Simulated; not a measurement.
# La on the Al site in AlAs: how the atoms around it move

La on the Al site in AlAs, a crystal with space group F4̄3m: neutral, in a supercell of 54 atoms. The atoms were relaxed with r²SCAN.

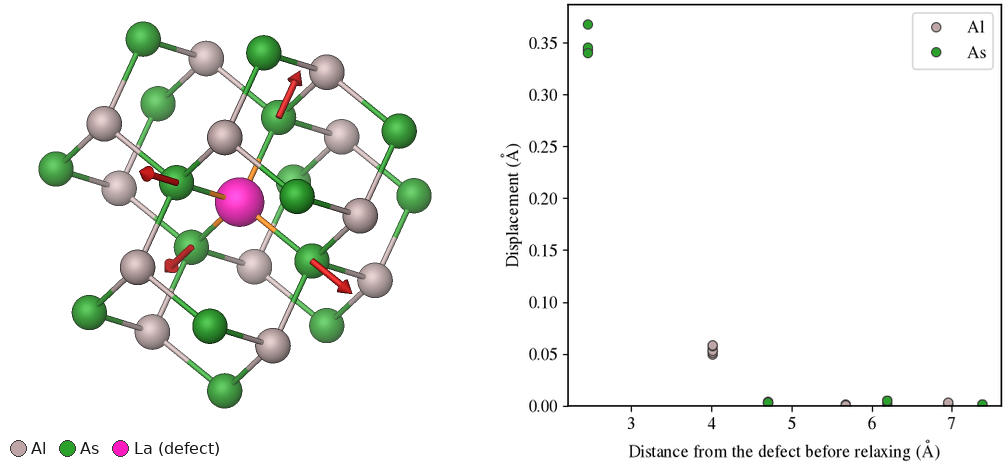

Left: the surroundings of the defect before relaxing, with arrows 4 times as long as the displacements. Right: how far each other atom moves.

The nearest neighbours of the La atom are four As. Their distance from it grows from 2.46 to 2.81 Å on average. The largest displacement of another atom is 0.37 Å; beyond 6.0 Å, half the shortest distance between a defect and its periodic image, no atom moves by more than 0.01 Å.

The run (relaxation of atoms, r2SCAN, LaAl26As27, 54 atoms, k-mesh 2×2×2, cutoff 500 eV) took 11 min on 4 threads of Arm Neoverse V1, shared host.
